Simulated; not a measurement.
# Charge states of V_O in MgO

An O vacancy (V_O) in MgO (Fm3̄m), in a supercell of 54 atoms. The energies are r²SCAN results of an electronic-structure code. Zero on the horizontal axis is the valence edge.

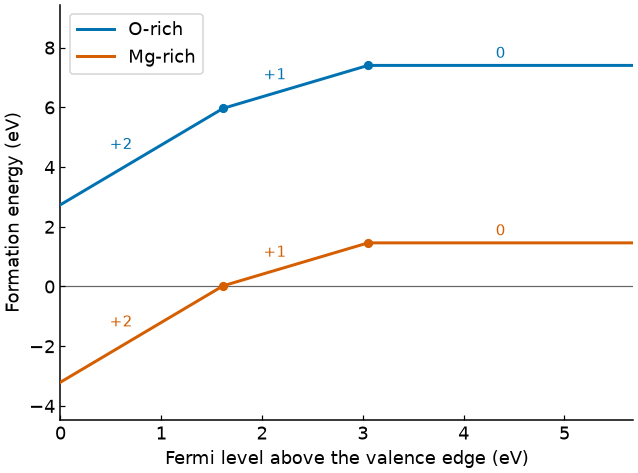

From the valence edge to the conduction edge the lowest charge state goes +2 → +1 → 0. The transition levels are ε(+2/+1) = 1.61 eV and ε(+1/0) = 3.05 eV, counted from the valence edge. Going from O-rich to Mg-rich conditions lowers all formation energies by 5.94 eV and leaves the transition levels where they are. Under Mg-rich conditions the energy falls below zero for some positions of the Fermi level, where the crystal would take up the defect by itself. Compounds other than the host aren't considered in these limits. Charge states from +2 to −1 were run. In charge state −1 carriers would sit in a band of the host, so it is left out. Charged states carry corrections for the periodic images and the potential's zero, of up to 0.70 eV. The gap is 5.68 eV in r²SCAN, as a rule still less than the measured one.

Values given without a source come from calculations.

Measured cost of this study's runs, whether or not they are used above, all on 4 threads of Arm Neoverse N1, shared host:

| run | level | formula | atoms | charge | k-mesh | cutoff | runs | wall time |
| --- | --- | --- | --- | --- | --- | --- | --- | --- |
| relaxation of atoms | r2SCAN, spin-polarised | Mg27O26 | 53 | -1 | 1×1×1 | 500 eV | 1 | 3.8 min |
| relaxation of atoms | r2SCAN | Mg27O26 | 53 | 0 | 1×1×1 | 500 eV | 1 | 78 s |
| relaxation of atoms | r2SCAN, spin-polarised | Mg27O26 | 53 | +1 | 1×1×1 | 500 eV | 1 | 3.1 min |
| relaxation of atoms | r2SCAN | Mg27O26 | 53 | +2 | 1×1×1 | 500 eV | 1 | 99 s |
| SCF and bands | r2SCAN | MgO | 2 | 0 | 3×3×3 | 500 eV | 1 | 1.4 s |
| SCF and fields at the nuclei, from a saved state | r2SCAN, spin-polarised | Mg27O26 | 53 | -1 | 2×2×2 | 500 eV | 1 | 4.6 min |
| SCF, from a saved state | r2SCAN | Mg27O26 | 53 | 0 | 2×2×2 | 500 eV | 4 | 94 s to 1.7 min each |
| SCF and fields at the nuclei, from a saved state | r2SCAN, spin-polarised | Mg27O26 | 53 | +1 | 2×2×2 | 500 eV | 1 | 4.6 min |
| SCF, from a saved state | r2SCAN | Mg27O26 | 53 | +2 | 2×2×2 | 500 eV | 1 | 99 s |
| SCF and bands | r2SCAN | MgO | 2 | 0 | 6×6×6 | 500 eV | 1 | 1.6 s |
| place-levels (post-processing) | r2SCAN | Mg27O26 | 53 | 0 | – | – | 1 | 0.72 s |

Each time is that of one step. Some steps read the files of earlier runs, which need not all be listed here.
